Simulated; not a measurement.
## Single-point calculation, with input and output: TlF

- system: TlF (I4/mmm, 2 atoms in the cell)
- method: DFT PBE+D3(BJ), scalar-relativistic, plane waves, PAW, no spin polarisation

The structure derives from an entry of the Crystallography Open Database. Figures and captions count atoms from 1; the log counts them from 0 in places.

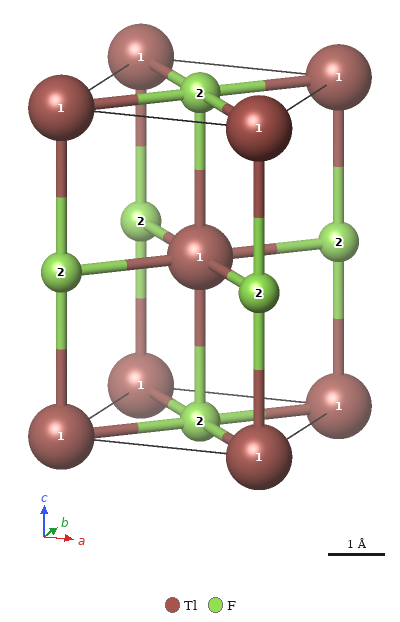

Fig. 1: The structure as given in the input (ball-and-stick view of the cell 2 times as large as that of the calculation, set on its symmetry axes, seen slightly off an axis; atoms are numbered from 1 in the order of the input). Near neighbours in the crystal (not all of them lie inside the picture): Tl has 6 F at 2.71 to 3.06 Å; F has 6 Tl at 2.71 to 3.06 Å.

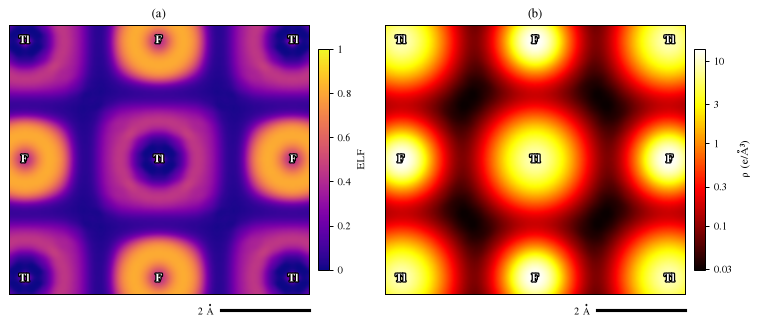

Fig. 2: (a) electron localisation function; (b) valence pseudo-density on the (110) plane of the conventional cell. Atoms in the plane: Tl and F. Away from the nuclei the density in this plane falls to 0.03 e/Å³ at its lowest. In a PAW calculation such maps are meaningful between the atoms, not at the nuclei.

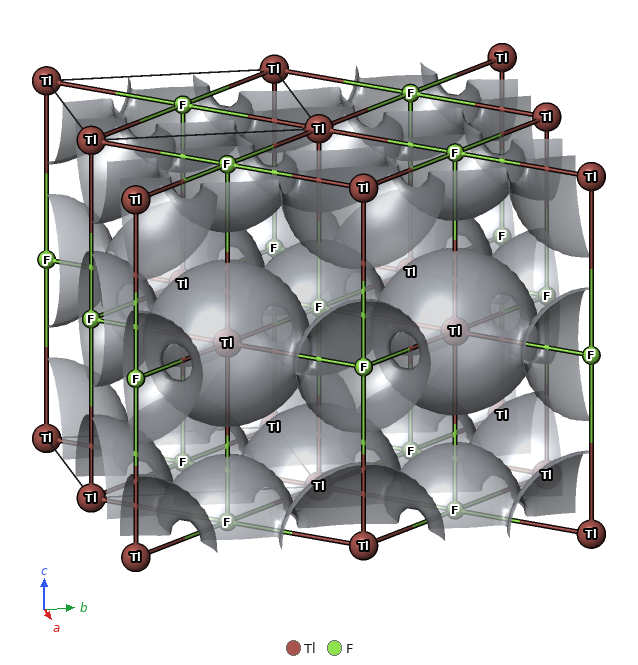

Fig. 3: Isosurface of the valence charge density (pseudo) at 0.15 e/Å³ (grey), seen slightly off an axis. Sticks mark near contacts. The outline is the cell set on symmetry axes. At this value the density is joined into sheets; it holds about 90 % of the electrons treated as valence (semicore included). It is pinched off along the Tl–F (3.06 Å) contacts. On the grid the lowest density along these lines, outside the cores, is 0.17 e/Å³ (Tl–F, 2.71 Å) and 0.09 e/Å³ (Tl–F, 3.06 Å).

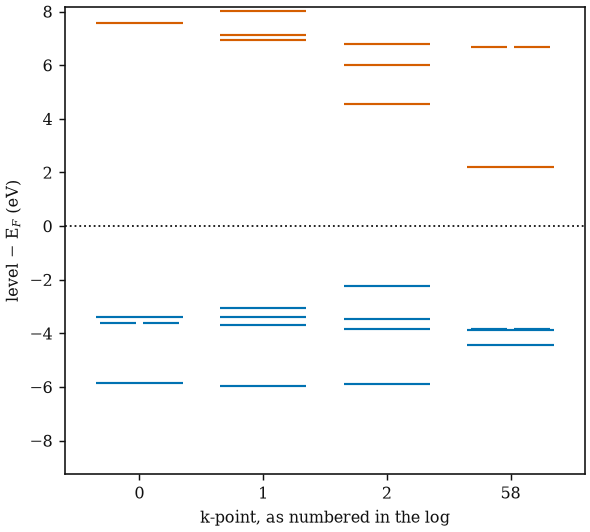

Fig. 4: Kohn–Sham levels near the Fermi level (dotted) at the few k-points that the log prints; levels within 0.02 eV of each other stand side by side. Among these points the highest filled and lowest empty levels are 4.43 eV apart; the gap on the full mesh, 2.09 eV, has an edge at a point that isn't printed.

The input that produced these results follows, with the program's output.

Input
```yaml
crystal:
  lattice:
    - [-1.9145619373, 1.9145619373, 3.0560237644]
    - [1.9145619373, -1.9145619373, 3.0560237644]
    - [1.9145619373, 1.9145619373, -3.0560237644]
  atoms:
    - { symbol: Tl, position: [0.0, 0.0, 0.0] }
    - { symbol: F, position: [0.5, 0.5, 0.0] }
basis:
  ecutwfc: 520.0
kpoints:
  mp_grid: { grid: [8, 8, 8] }
hamiltonian:
  xc: pbe
  dispersion: d3bj
scf:
  occupations: { method: gaussian, width: 0.05 }
output:
  forces: true
  stress: true
  eigenvalues: true
  write_density: true
  write_potential: true
  elf: true
  volumetric_format: npy
```

Launched with:
```bash
dft run input.yaml --threads 1 --pin off --max-ram 2048MiB --backend cpu --events-out ev --progress --plain --runs-dir out
```

Output
```
Engine: dft, aarch64-unknown-linux-gnu
Pseudopotentials: kind: paw
Pseudopotential: Tl, paw, valence charge 13, recommended cutoff 420 eV (normal), Tl.paw
Pseudopotential: F, paw, valence charge 7, recommended cutoff 420 eV (normal), F.paw
Functional definition: PBE
  parameter kappa = 0.804
  parameter beta = 0.06672455060314922
  exchange = pbe_x(kappa = kappa, mu = beta*pi^2/3)
  correlation = pbe_c(beta = beta)
Crystal: 2 atoms, lattice volume = 44.808 Å³
Basis set: ecut = 520 eV, 1203 PW (Γ), exchange–correlation on 64×64×64 points (8 copies of the dense FFT grid, shifted against one another)
Bands: 14, of which v1, the nominal top of the filled ones, is band 10 counted from 1 (9 counted from 0)
Symmetry: 16 space group operations
Space group: I4/mmm (ITA 139), of the structure as read, at distance tolerance 3.6e-5 Å
k-points: 59 of 512
Non-local potential: Tl, projectors of the file, l = 0: 2, l = 1: 2, l = 2: 2, l = 3: 1
Non-local potential: F, projectors of the file, l = 0: 2, l = 1: 2, l = 2: 1
PAW form: soft (Blöchl's): semilocal exchange-correlation on the pseudo side does not see the compensation charge
PAW one-centre angular grid: Tl, 590 points (default); XC on 64 Gauss nodes
PAW one-centre angular grid: F, 110 points (default); XC on 64 Gauss nodes
Initial density: superposition of atomic densities (neutral atoms: chi_scale 0, normalization atom), corrected by the library's trained network
Initial wavefunctions: pseudopotential atomic-orbital guess
Functional: x = pbe(κ = 0.804, μ = 0.2195149727645171), c = pbe(β = 0.06672455060314922)
SCF iter   1: F=—  HF=-12253.422776 eV  |F-HF|=—  |Δ(HF+E_count)|=         —  Δρ=1.58e-3  dr2=3.10e-4  ethr=1.77e-3  ⟨swp⟩=6.0  Hψ=4735  notcnv=0
preconditioner: auto → none  [insulator: Δε(μ)=2.086 eV  Ē_g=15.207 eV  σ=0.050 eV  W_gap=1.00  n_scr=14 (ndim 8)  ℏωp=24.8 eV  f_vac=0.048  D(μ)=0.00/eV (n_scr^D=0)  ε∞_Penn≈3.7]
SCF iter   2: F=—  HF=-12253.421932 eV  |F-HF|=—  |Δ(HF+E_count)|=   8.44e-4  Δρ=8.60e-4  dr2=7.89e-5  ethr=1.55e-6  ⟨swp⟩=2.3  Hψ=1754  notcnv=0
SCF iter   3: F=—  HF=-12253.421968 eV  |F-HF|=—  |Δ(HF+E_count)|=   3.61e-5  Δρ=4.38e-4  dr2=5.15e-5  ethr=3.95e-7  ⟨swp⟩=2.0  Hψ=1415  notcnv=0
SCF iter   4: F=—  HF=-12253.421968 eV  |F-HF|=—  |Δ(HF+E_count)|=   5.15e-7  Δρ=5.66e-5  dr2=5.12e-7  ethr=2.57e-7  ⟨swp⟩=2.0  Hψ=1036  notcnv=0
iter 5 did not close the SCF: its close was put off for the readings that it lacked (scf_convergence_deferred on its scf_iter line)
SCF iter   5: F=-12253.421969 eV  HF=-12253.421968 eV  |F-HF|=1.03e-7  |Δ(HF+E_count)|=   9.26e-7  Δρ=1.47e-5  dr2=2.99e-8  ethr=2.56e-9  ⟨swp⟩=2.0  Hψ=1086  notcnv=0
SCF iter   6: F=-12253.421969 eV  HF=-12253.421969 eV  |F-HF|=5.97e-10  |Δ(HF+E_count)|=   1.10e-7  Δρ=2.09e-6  dr2=1.55e-9  ethr=1.50e-10  ⟨swp⟩=5.0  Hψ=4672  notcnv=0
WARN: dispersion: an atom stands within reach of a switch of its C6 between two reference coordination numbers of its element: through that C6 alone, e_disp changes by 0.025 eV or more while the distances to its neighbours run over a stretch of 0.05 Å that contains this geometry (sites counted from 0 in the run's list of atoms or, in a supercell that it derives, in that cell's: here a list of 2) — site 0 (Tl): coordination number 2.888 (about 2.39 to 3.38 with every neighbour 0.05 Å farther or nearer), switch near 2.436 between the references 2.942 (weight 0.97) and 1.930 (weight 0.03), e_disp changing by some 0.03 eV. This is how the published method behaves, and the energy and the forces stay consistent. Where you compare this geometry's total energy with another's, compare their components.e_disp too, and, where the geometries are yours to choose, keep both on one side of the switch, which a site's coordination number tells: a relaxation that ends in reach of it can search the other side under relax.adjacent_minimum: search, except where no move that the cell, the constraints and the symmetry allow carries the atom there
SCF 1 converged in 6 iterations: F = -12253.421969 eV  dr2 = 1.55e-9
  greatest PAW one-centre occupation: 0.970 electrons in one spin orbital (limit 2), on the Tl atom at site 0 (counted from 0), in its partial waves of l = 2
SCF converged after 6 iterations
Free energy (F): -12253.421969 eV
Harris-Foulkes:  -12253.421969 eV  (|F-HF|=5.97e-10)
Internal energy: -12253.421969 eV  (E = F + TS)
E sigma→0 (E₀):  -12253.421969 eV
Fermi energy:    6.202668 eV
--- Per-component energies (eV) ---
  E_band       = -54.619623
  E_kinetic    = 537.568070
  E_local      = -1567.888104  (includes V_loc(G=0)·N_el)
  E_nonlocal   = 391.608375
  E_hartree    = 581.839259
  E_xc         = -311.259345
  E_vxc        = -244.839558  (∫ρ·V_xc dr)
  E_paw        = -10362.073987  (= ΣΔE_a)
  E_vpaw       = -334.746395  (= ΣTr[D̂ρ^β])
  E_aug_tail   = 0.000731  (compensation charges beyond the density's cutoff)
  E_ewald      = -1522.888620
  E_disp       = -0.328346  (pairwise vdW)
  E_smearing   = -0.000000  (= −TS)
  E_closure    = 0.000000  (closes the sum)
  Σ components = -12253.421969   (vs F -12253.421969, Δ=0.00e0)
--- Forces (eV/Å), atoms counted from 1 ---
  atom   1  Tl    -0.00000000    -0.00000000     0.00000000
  atom   2  F      0.00000000     0.00000000    -0.00000000
  max |Σ_I F_I| component: 6.49e-29 eV/Å
--- Stress (GPa, compression-positive) ---
        2.557013      -0.000000      -0.000000
       -0.000000       2.557013       0.000000
       -0.000000       0.000000      -1.464305
  P = ⅓ Tr σ = 1.2166 GPa (12.166 kbar)
--- Band table (eV; the first three rows and the last of 59) ---
  k-point 0: bands = ["-15.8276", "-4.3696", "-4.3290", "-4.3290", "-4.3031", "-4.1585", "0.3467", "2.5706", "2.5706", "2.8245", "13.7578", "15.2553", "15.2553", "17.4829"]
  k-point 1: bands = ["-15.8125", "-4.3447", "-4.3340", "-4.3166", "-4.3105", "-4.1914", "0.2311", "2.5218", "2.8081", "3.1521", "13.1216", "13.3275", "14.2095", "16.0459"]
  k-point 2: bands = ["-15.7835", "-4.3828", "-4.3279", "-4.2814", "-4.2406", "-4.1941", "0.3289", "2.3746", "2.7383", "3.9722", "10.7392", "12.2065", "12.9898", "14.7952"]
  k-point 58: bands = ["-15.7832", "-4.4316", "-4.2692", "-4.1939", "-4.1939", "-4.1188", "1.7762", "2.3261", "2.3604", "2.3604", "8.4048", "12.8845", "12.8845", "14.7438"]
```

Key numbers

```csv
quantity,value
outcome,converged
space group (tolerance 0.01 Å),I4/mmm (139)
electrons treated,20
free energy,−12253.4220 eV
Fermi energy,6.203 eV
gap on the k-point mesh,2.09 eV
pressure,1.22 GPa
largest force (length of the vector),under 0.001 eV/Å
hardware,"1 thread of Arm Neoverse V2, 24 GiB of memory available, shared host"
wall time,2.9 s
peak memory,0.33 GiB
```

Spin–orbit coupling is left out, which matters for Tl.
